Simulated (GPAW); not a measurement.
# X-ray absorption near the F K edge of BaF₂, by direction of the field

BaF₂ in the hexagonal space group P6₃/mmc, with a = 4.455 Å and c = 6.217 Å. The nearest neighbours of the F atom in question are five Ba at 2.57 to 3.11 Å and six F at 3.01 Å. The F K edge was computed with LDA in GPAW, from dipole transitions into the empty bands. One of the 18 atoms of the repeated cell carries a full core hole. Each line is drawn as a Gaussian of 0.9 eV full width that widens to 3.5 eV at 25 eV.

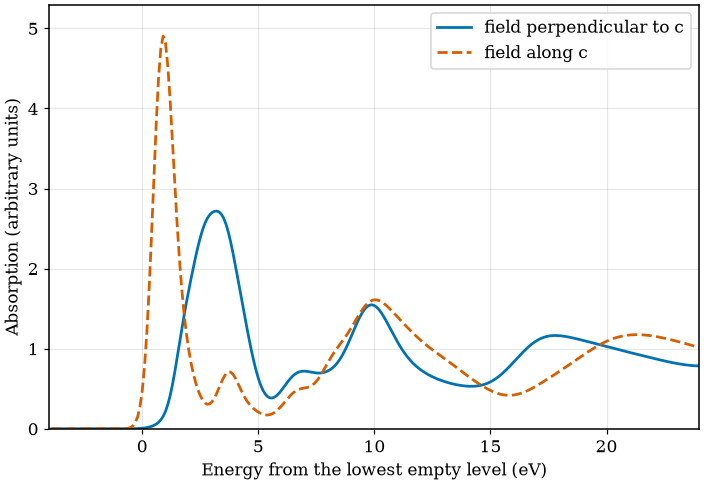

The highest maximum belongs to the field along c, at 0.9 eV; the curve for the field perpendicular to c peaks at 3.2 eV with 55 % of that height. The 1s level is round, so the dependence on direction comes from the empty p states alone. The cell is small for a core hole: its images are 7.6 Å away. The crystal has two inequivalent F sites; this is the curve of one of them, while a measurement adds them all. This is not the usual form of BaF₂, which has the space group Fm3̄m.

Wall times of the underlying runs (GPAW, LDA, BaF2, cutoff 500 eV), all on 4 MPI ranks of Arm Neoverse N1, shared host:

| run | atoms | k-mesh | spectrum's k-mesh | empty bands | core hole | wall time |
| --- | --- | --- | --- | --- | --- | --- |
| SCF | 6 | 7×7×4 | – | – | – | 91 s |
| core-level spectrum | 18 | 3×3×3 | 4×4×4 | 193 | FCH | 26 min |
